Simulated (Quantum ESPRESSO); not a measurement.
# Run report: Nb2InSe4, workfunction calculation

The run: workfunction calculation of Nb2InSe4 (slab, 7 atoms in the cell). Method and program: Kohn-Sham DFT of a periodic cell, PBE, PseudoDojo 0.4.1 SR PBE standard, no spin polarisation (Quantum ESPRESSO 7.5).

The structure derives from a Materials Project entry.

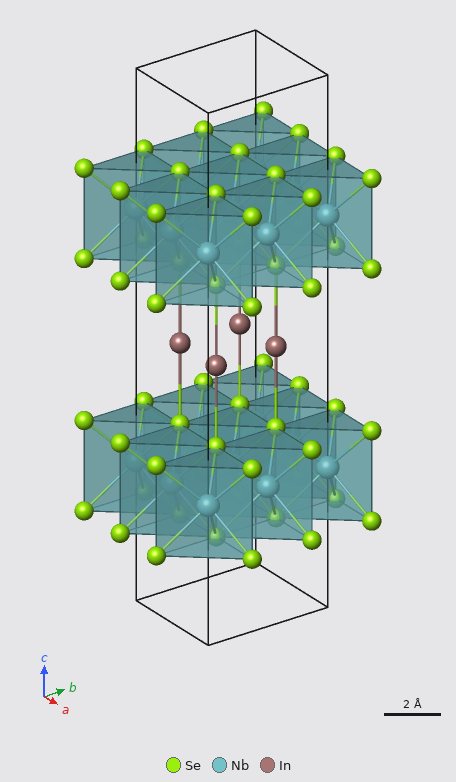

The structure (polyhedral view of the 2 × 2 repeat of the cell, with the vacuum cut short, seen slightly off an axis; polyhedra are completed across the faces of the cell). An atom can appear more than once, as a periodic image.

### Input file
```
&CONTROL
  calculation = 'scf'
  prefix = 'pwscf'
  outdir = './tmp'
  pseudo_dir = './pseudo'
  tprnfor = .true.
  disk_io = 'low'
/
&SYSTEM
  ibrav = 0
  celldm(1) = 8
  nat = 7
  ntyp = 3
  ecutwfc = 86
  nbnd = 66
  occupations = 'smearing'
  smearing = 'mv'
  degauss = 0.02204959
/
&ELECTRONS
  conv_thr = 7d-09
  electron_maxstep = 150
  mixing_beta = 0.3
  mixing_mode = 'local-TF'
/
ATOMIC_SPECIES
Se    78.9710 Se.upf
Nb    92.9064 Nb.upf
In   114.8180 In.upf
CELL_PARAMETERS alat
  0.8172634717670   0.0000000000000   0.0000000000000
 -0.4086317358716   0.7077709281420   0.0000000000000
  0.0000000000000   0.0000000000000   6.5290534895723
ATOMIC_POSITIONS crystal
Se     0.6666666700    0.3333333400    0.2713438088
Nb     0.0000000000    0.0000000000    0.3316299013
Se     0.6666666700    0.3333333400    0.3919159937
In     0.6666666700    0.3333333400    0.5000000000
Se     0.6666666700    0.3333333400    0.6080840063
Nb     0.0000000000    0.0000000000    0.6683700987
Se     0.6666666700    0.3333333400    0.7286561912
K_POINTS automatic
4 4 1 0 0 0
```

### File pp_density.in
```
&INPUTPP
  prefix = 'pwscf'
  outdir = './tmp'
  filplot = 'density.dat'
  plot_num = 0
/
&PLOT
  nfile = 1
  filepp(1) = 'density.dat'
  iflag = 3
  output_format = 6
  fileout = 'density.cube'
/
```

### File pp_potential.in
```
&INPUTPP
  prefix = 'pwscf'
  outdir = './tmp'
  filplot = 'potential.dat'
  plot_num = 11
/
&PLOT
  nfile = 1
  filepp(1) = 'potential.dat'
  iflag = 3
  output_format = 6
  fileout = 'potential.cube'
/
```

### File pp_elf.in
```
&INPUTPP
  prefix = 'pwscf'
  outdir = './tmp'
  filplot = 'elf.dat'
  plot_num = 8
/
&PLOT
  nfile = 1
  filepp(1) = 'elf.dat'
  iflag = 3
  output_format = 6
  fileout = 'elf.cube'
/
```

Hardware: 2 threads of Arm Neoverse V2, 24 GiB of memory available, shared host.

Launch command:
```bash
OMP_NUM_THREADS=1 mpirun -n 2 pw.x -in pw.in > pw.out
OMP_NUM_THREADS=1 mpirun -n 1 pp.x -in pp_density.in > pp_density.out
OMP_NUM_THREADS=1 mpirun -n 1 pp.x -in pp_potential.in > pp_potential.out
OMP_NUM_THREADS=1 mpirun -n 1 pp.x -in pp_elf.in > pp_elf.out
```

### The program's output
```
This program is part of the open-source Quantum ESPRESSO suite
     for quantum simulation of materials; please cite
         "P. Giannozzi et al., J. Phys.:Condens. Matter 21 395502 (2009);
         "P. Giannozzi et al., J. Phys.:Condens. Matter 29 465901 (2017);
         "P. Giannozzi et al., J. Chem. Phys. 152 154105 (2020);
          URL
     in publications or presentations arising from this work. More details at

     Message from routine setup:
     using ibrav=0 with symmetry is DISCOURAGED, use correct ibrav instead

     Subspace diagonalization in iterative solution of the eigenvalue problem:
     a serial algorithm will be used

     --------------------
     sticks:   dense  smooth     PW     G-vecs:    dense   smooth      PW
     Min         513     513    141               104265   104265   15473
     Max         514     514    142               104274   104274   15500
     Sum        1027    1027    283               208539   208539   30973

     Using Slab Decomposition

     bravais-lattice index     =            0
     lattice parameter (alat)  =       8.0000  a.u.
     unit-cell volume          =    1933.6372 (a.u.)^3
     number of atoms/cell      =            7
     number of atomic types    =            3
     number of electrons       =       103.00
     number of Kohn-Sham states=           66
     kinetic-energy cutoff     =      86.0000  Ry
     charge density cutoff     =     344.0000  Ry
     scf convergence threshold =      7.0E-09
     mixing beta               =       0.3000
     number of iterations used =            8  local-TF  mixing
     Exchange-correlation= PBE
                           (   1   4   3   4   0   0   0)

     celldm(1)=   8.000000  celldm(2)=   0.000000  celldm(3)=   0.000000
     celldm(4)=   0.000000  celldm(5)=   0.000000  celldm(6)=   0.000000

     crystal axes: (cart. coord. in units of alat)
               a(1) = (   0.817263   0.000000   0.000000 )
               a(2) = (  -0.408632   0.707771   0.000000 )
               a(3) = (   0.000000   0.000000   6.529053 )

     reciprocal axes: (cart. coord. in units 2 pi/alat)
               b(1) = (  1.223596  0.706443 -0.000000 )
               b(2) = (  0.000000  1.412887  0.000000 )
               b(3) = (  0.000000 -0.000000  0.153162 )

     PseudoPot. # 1 for Se read from file:
     Se.upf
     Pseudo is Norm-conserving + core correction, Zval = 16.0
     Generated using ONCVPSP code by D. R. Hamann
     Using radial grid of 1214 points,  6 beta functions with:
                l(1) =   0
                l(2) =   0
                l(3) =   1
                l(4) =   1
                l(5) =   2
                l(6) =   2

     PseudoPot. # 2 for Nb read from file:
     Nb.upf
     Pseudo is Norm-conserving + core correction, Zval = 13.0
     Generated using ONCVPSP code by D. R. Hamann
     Using radial grid of 1680 points,  6 beta functions with:
                l(1) =   0
                l(2) =   0
                l(3) =   1
                l(4) =   1
                l(5) =   2
                l(6) =   2

     PseudoPot. # 3 for In read from file:
     In.upf
     Pseudo is Norm-conserving + core correction, Zval = 13.0
     Generated using ONCVPSP code by D. R. Hamann
     Using radial grid of 1964 points,  6 beta functions with:
                l(1) =   0
                l(2) =   0
                l(3) =   1
                l(4) =   1
                l(5) =   2
                l(6) =   2

     atomic species   valence    mass     pseudopotential
     Se               16.00    78.97100     Se( 1.00)
     Nb               13.00    92.90640     Nb( 1.00)
     In               13.00   114.81800     In( 1.00)

     12 Sym. Ops. (no inversion) found

   Cartesian axes

     site n.     atom                  positions (alat units)
         1        Se     tau(   1) = (   0.4086317   0.2359236   1.7716182  )
         2        Nb     tau(   2) = (   0.0000000   0.0000000   2.1652294  )
         3        Se     tau(   3) = (   0.4086317   0.2359236   2.5588405  )
         4        In     tau(   4) = (   0.4086317   0.2359236   3.2645267  )
         5        Se     tau(   5) = (   0.4086317   0.2359236   3.9702130  )
         6        Nb     tau(   6) = (   0.0000000   0.0000000   4.3638241  )
         7        Se     tau(   7) = (   0.4086317   0.2359236   4.7574352  )

     number of k points=     4  Marzari-Vanderbilt smearing, width (Ry)=  0.0220
                       cart. coord. in units 2pi/alat
        k(    1) = (   0.0000000   0.0000000   0.0000000), wk =   0.1250000
        k(    2) = (   0.0000000   0.3532216   0.0000000), wk =   0.7500000
        k(    3) = (   0.0000000  -0.7064433   0.0000000), wk =   0.3750000
        k(    4) = (   0.3058989   0.5298324   0.0000000), wk =   0.7500000

     Dense  grid:   208539 G-vectors     FFT dimensions: (  40,  40, 320)

     Initial potential from superposition of free atoms

     starting charge     102.9912, renormalised to     103.0000

     negative rho (up, down):  1.725E-05 0.000E+00
     Starting wfcs are   65 randomized atomic wfcs +    1 random wfcs

     Self-consistent Calculation

     iteration #  1     ecut=    86.00 Ry     beta= 0.30
     Davidson diagonalization with overlap
     ethr =  1.00E-02,  avg # of iterations =  5.0

     Threshold (ethr) on eigenvalues was too large:
     Diagonalizing with lowered threshold

     Davidson diagonalization with overlap
     ethr =  6.58E-04,  avg # of iterations =  2.5

     total energy              =   -1352.41535996 Ry
     estimated scf accuracy    <       0.68742917 Ry

     iteration #  2     ecut=    86.00 Ry     beta= 0.30
     Davidson diagonalization with overlap
     ethr =  6.67E-04,  avg # of iterations =  1.0

     total energy              =   -1352.30991119 Ry
     estimated scf accuracy    <       0.38190821 Ry

     iteration #  3     ecut=    86.00 Ry     beta= 0.30
     Davidson diagonalization with overlap
     ethr =  3.71E-04,  avg # of iterations =  4.5

     total energy              =   -1352.34100396 Ry
     estimated scf accuracy    <       0.12992444 Ry

     iteration #  4     ecut=    86.00 Ry     beta= 0.30
     Davidson diagonalization with overlap
     ethr =  1.26E-04,  avg # of iterations =  3.2

     total energy              =   -1352.31158609 Ry
     estimated scf accuracy    <       0.13035652 Ry

     iteration #  5     ecut=    86.00 Ry     beta= 0.30
     Davidson diagonalization with overlap
     ethr =  1.26E-04,  avg # of iterations =  3.5

     total energy              =   -1352.33580379 Ry
     estimated scf accuracy    <       0.01082863 Ry

     iteration #  6     ecut=    86.00 Ry     beta= 0.30
     Davidson diagonalization with overlap
     ethr =  1.05E-05,  avg # of iterations =  6.8

     total energy              =   -1352.33607640 Ry
     estimated scf accuracy    <       0.00216541 Ry

     iteration #  7     ecut=    86.00 Ry     beta= 0.30
     Davidson diagonalization with overlap
     ethr =  2.10E-06,  avg # of iterations =  5.8

     total energy              =   -1352.33623927 Ry
     estimated scf accuracy    <       0.00027468 Ry

     iteration #  8     ecut=    86.00 Ry     beta= 0.30
     Davidson diagonalization with overlap
     ethr =  2.67E-07,  avg # of iterations =  3.2

     total energy              =   -1352.33630146 Ry
     estimated scf accuracy    <       0.00022859 Ry

     iteration #  9     ecut=    86.00 Ry     beta= 0.30
     Davidson diagonalization with overlap
     ethr =  2.22E-07,  avg # of iterations =  2.2

     total energy              =   -1352.33632129 Ry
     estimated scf accuracy    <       0.00004720 Ry

     iteration # 10     ecut=    86.00 Ry     beta= 0.30
     Davidson diagonalization with overlap
     ethr =  4.58E-08,  avg # of iterations =  2.0

     total energy              =   -1352.33634260 Ry
     estimated scf accuracy    <       0.00004731 Ry

     iteration # 11     ecut=    86.00 Ry     beta= 0.30
     Davidson diagonalization with overlap
     ethr =  4.58E-08,  avg # of iterations =  4.0

     total energy              =   -1352.33634931 Ry
     estimated scf accuracy    <       0.00001327 Ry

     iteration # 12     ecut=    86.00 Ry     beta= 0.30
     Davidson diagonalization with overlap
     ethr =  1.29E-08,  avg # of iterations =  3.8

     negative rho (up, down):  2.022E-04 0.000E+00

     total energy              =   -1352.33635050 Ry
     estimated scf accuracy    <       0.00001404 Ry

     iteration # 13     ecut=    86.00 Ry     beta= 0.30
     Davidson diagonalization with overlap
     ethr =  1.29E-08,  avg # of iterations =  2.0

     negative rho (up, down):  2.853E-04 0.000E+00

     total energy              =   -1352.33635252 Ry
     estimated scf accuracy    <       0.00000293 Ry

     iteration # 14     ecut=    86.00 Ry     beta= 0.30
     Davidson diagonalization with overlap
     ethr =  2.84E-09,  avg # of iterations =  2.0

     negative rho (up, down):  4.866E-07 0.000E+00

     total energy              =   -1352.33634986 Ry
     estimated scf accuracy    <       0.00000157 Ry

     iteration # 15     ecut=    86.00 Ry     beta= 0.30
     Davidson diagonalization with overlap
     ethr =  1.53E-09,  avg # of iterations =  3.8

     negative rho (up, down):  6.218E-06 0.000E+00

     total energy              =   -1352.33635032 Ry
     estimated scf accuracy    <       0.00000019 Ry

     iteration # 16     ecut=    86.00 Ry     beta= 0.30
     Davidson diagonalization with overlap
     ethr =  1.83E-10,  avg # of iterations =  1.8

     negative rho (up, down):  7.907E-06 0.000E+00

     total energy              =   -1352.33635033 Ry
     estimated scf accuracy    <       0.00000004 Ry

     iteration # 17     ecut=    86.00 Ry     beta= 0.30
     Davidson diagonalization with overlap
     ethr =  3.64E-11,  avg # of iterations =  2.8

     End of self-consistent calculation

          k = 0.0000 0.0000 0.0000 ( 26159 PWs)   bands (ev):

   -51.1613 -51.1613 -43.7745 -43.7745 -43.7745 -43.7745 -43.7735 -43.7735
   -43.7552 -43.7552 -43.7552 -43.7552 -43.3413 -43.3413 -43.3413 -43.3413
   -43.3088 -43.3088 -43.3088 -43.3088 -43.2947 -43.2947 -27.2659 -27.2659
   -27.1503 -27.1503 -27.1503 -27.1503 -11.0407 -10.9690 -10.9690 -10.8118
   -10.8118 -10.1379 -10.1004  -9.0348  -9.0322  -3.5589  -1.6344  -0.8945
     1.3641   1.8080   1.8080   1.8104   1.8104   2.5128   2.7971   2.7971
     2.8000   2.8000   3.9850   4.4433   6.5400   6.5400   6.5666   6.5666
     6.6992   6.8808   6.8808   6.8850   6.8850   8.5008   8.7340   9.0780
     9.3062  10.0941

          k = 0.0000 0.3532 0.0000 ( 26021 PWs)   bands (ev):

   -51.1507 -51.1507 -43.7745 -43.7745 -43.7745 -43.7745 -43.7729 -43.7729
   -43.7552 -43.7552 -43.7542 -43.7542 -43.3411 -43.3411 -43.3402 -43.3402
   -43.3090 -43.3090 -43.3090 -43.3090 -43.2942 -43.2942 -27.2820 -27.2820
   -27.2355 -27.2355 -27.1798 -27.1798 -11.0228 -10.9300 -10.8718 -10.8643
   -10.8251  -9.5406  -9.5089  -8.7202  -8.7158  -2.6125  -0.9543  -0.2498
     0.1512   0.2556   0.7108   0.9233   1.8313   1.8377   2.0934   2.4182
     2.4206   2.6601   3.5916   3.6231   5.4017   6.2484   6.2654   6.2904
     6.5597   6.6333   7.2653   7.5526   7.5910   8.0918   9.8228   9.9555
    10.5021  10.7763

          k = 0.0000-0.7064 0.0000 ( 26042 PWs)   bands (ev):

   -51.1402 -51.1402 -43.7746 -43.7746 -43.7746 -43.7746 -43.7724 -43.7724
   -43.7551 -43.7551 -43.7531 -43.7531 -43.3410 -43.3410 -43.3390 -43.3390
   -43.3092 -43.3092 -43.3091 -43.3091 -43.2936 -43.2936 -27.4103 -27.4103
   -27.2090 -27.2090 -27.2051 -27.2051 -11.0615 -10.9286 -10.8442 -10.8383
   -10.7566  -8.8602  -8.8203  -8.3018  -8.3002  -1.5132  -1.4612  -0.9309
    -0.5747  -0.3059  -0.0212   0.9481   1.2228   1.2288   1.7982   2.2294
     2.8142   2.8591   2.8702   3.4383   3.6645   6.3335   6.3405   6.6555
     6.7542   6.8931   7.6560   7.9070   8.0803   8.6620   8.7948   9.4289
     9.4404  10.7661

          k = 0.3059 0.5298 0.0000 ( 25998 PWs)   bands (ev):

   -51.1402 -51.1402 -43.7749 -43.7749 -43.7743 -43.7743 -43.7724 -43.7724
   -43.7546 -43.7546 -43.7536 -43.7536 -43.3405 -43.3405 -43.3395 -43.3395
   -43.3094 -43.3094 -43.3089 -43.3089 -43.2936 -43.2936 -27.3630 -27.3630
   -27.2577 -27.2577 -27.2051 -27.2051 -10.9535 -10.9097 -10.9065 -10.8608
   -10.8025  -8.8710  -8.8334  -8.3021  -8.3003  -1.1746  -0.8403  -0.6403
    -0.3663  -0.3615  -0.0441   0.6846   0.8517   1.2020   1.2798   1.3713
     2.0944   2.4208   3.7454   3.8007   4.6521   5.6275   5.8170   6.2545
     6.5830   6.8285   6.9408   7.1980   7.7247   8.3763   9.2906   9.9313
    10.8530  11.1371

     the Fermi energy is     3.7933 ev

!    total energy              =   -1352.33635032 Ry
     estimated scf accuracy    <          4.6E-09 Ry
     smearing contrib. (-TS)   =      -0.00639356 Ry
     internal energy E=F+TS    =   -1352.32995676 Ry

     The total energy is F=E-TS. E is the sum of the following terms:
     one-electron contribution =   -6526.08747915 Ry
     hartree contribution      =    3273.33742541 Ry
     xc contribution           =    -286.06777454 Ry
     ewald contribution        =    2186.48787152 Ry

     convergence has been achieved in  17 iterations

     Forces acting on atoms (cartesian axes, Ry/au):

     atom    1 type  1   force =     0.00000000   -0.00000000   -0.00618600
     atom    2 type  2   force =     0.00000000   -0.00000000   -0.00172174
     atom    3 type  1   force =     0.00000000    0.00000000    0.00606095
     atom    4 type  3   force =     0.00000000   -0.00000000    0.00000000
     atom    5 type  1   force =     0.00000000    0.00000000   -0.00606095
     atom    6 type  2   force =     0.00000000   -0.00000000    0.00172174
     atom    7 type  1   force =     0.00000000   -0.00000000    0.00618600

     Total force =     0.012487     Total SCF correction =     0.000319

=------------------------------------------------------------------------------=
   JOB DONE.
=------------------------------------------------------------------------------=
```

### File pp_density.out
```
This program is part of the open-source Quantum ESPRESSO suite
     for quantum simulation of materials; please cite
         "P. Giannozzi et al., J. Phys.:Condens. Matter 21 395502 (2009);
         "P. Giannozzi et al., J. Phys.:Condens. Matter 29 465901 (2017);
         "P. Giannozzi et al., J. Chem. Phys. 152 154105 (2020);
          URL
     in publications or presentations arising from this work. More details at

     ./tmp/pwscf.save/

     IMPORTANT: XC functional enforced from input :
     Exchange-correlation= PBE
                           (   1   4   3   4   0   0   0)
     Any further DFT definition will be discarded
     Please, verify this is what you really want

     G-vector sticks info
     --------------------
     sticks:   dense  smooth     PW     G-vecs:    dense   smooth      PW
     Sum        1027    1027    283               208539   208539   30973

     Using Slab Decomposition

     Calling punch_plot, plot_num =   0
     Writing data to file  density.dat
     Reading data from file  density.dat

     Writing data to be plotted to file density.cube
     Plot Type: 3D                     Output format: Gaussian cube

=------------------------------------------------------------------------------=
   JOB DONE.
=------------------------------------------------------------------------------=
```

### File pp_potential.out
```
This program is part of the open-source Quantum ESPRESSO suite
     for quantum simulation of materials; please cite
         "P. Giannozzi et al., J. Phys.:Condens. Matter 21 395502 (2009);
         "P. Giannozzi et al., J. Phys.:Condens. Matter 29 465901 (2017);
         "P. Giannozzi et al., J. Chem. Phys. 152 154105 (2020);
          URL
     in publications or presentations arising from this work. More details at

     ./tmp/pwscf.save/

     IMPORTANT: XC functional enforced from input :
     Exchange-correlation= PBE
                           (   1   4   3   4   0   0   0)
     Any further DFT definition will be discarded
     Please, verify this is what you really want

     G-vector sticks info
     --------------------
     sticks:   dense  smooth     PW     G-vecs:    dense   smooth      PW
     Sum        1027    1027    283               208539   208539   30973

     Using Slab Decomposition

     Calling punch_plot, plot_num =  11
     Writing data to file  potential.dat
     Reading data from file  potential.dat

     Writing data to be plotted to file potential.cube
     Plot Type: 3D                     Output format: Gaussian cube

=------------------------------------------------------------------------------=
   JOB DONE.
=------------------------------------------------------------------------------=
```

### File pp_elf.out
```
This program is part of the open-source Quantum ESPRESSO suite
     for quantum simulation of materials; please cite
         "P. Giannozzi et al., J. Phys.:Condens. Matter 21 395502 (2009);
         "P. Giannozzi et al., J. Phys.:Condens. Matter 29 465901 (2017);
         "P. Giannozzi et al., J. Chem. Phys. 152 154105 (2020);
          URL
     in publications or presentations arising from this work. More details at

     ./tmp/pwscf.save/

     IMPORTANT: XC functional enforced from input :
     Exchange-correlation= PBE
                           (   1   4   3   4   0   0   0)
     Any further DFT definition will be discarded
     Please, verify this is what you really want

     G-vector sticks info
     --------------------
     sticks:   dense  smooth     PW     G-vecs:    dense   smooth      PW
     Sum        1027    1027    283               208539   208539   30973

     Using Slab Decomposition

     Calling punch_plot, plot_num =   8
     Message from routine do_elf_kin:
     elf/kin + US not fully implemented
     Writing data to file  elf.dat
     Reading data from file  elf.dat

     Writing data to be plotted to file elf.cube
     Plot Type: 3D                     Output format: Gaussian cube

=------------------------------------------------------------------------------=
   JOB DONE.
=------------------------------------------------------------------------------=
```

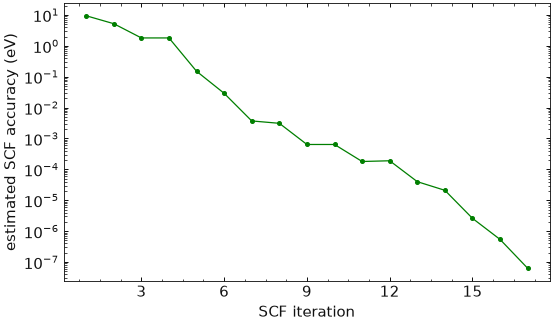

Convergence of the self-consistent field: estimated SCF accuracy against the iteration. The field takes 17 iterations in all.

### Summary

| quantity | value |
| --- | --- |
| outcome | converged |
| electrons treated | 103 |
| free energy | −18399.4734 eV |
| work function, top face | 5.50 eV |
| work function, bottom face | 5.50 eV |
| Fermi energy | 3.793 eV |
| gap on the k-point mesh | none (metallic) |
| work function (upper face) | 5.50 eV |
| largest force (length of the vector) | 0.159 eV/Å |
| wall time | 1.9 min (CPU time 3.6 min) |
| peak memory | 0.5 GiB |

The settings depart from the standard set-up of this series, which can bear on the numbers. Notes on the run: negative rho. Points of doubt noted for this run: coarse mesh.
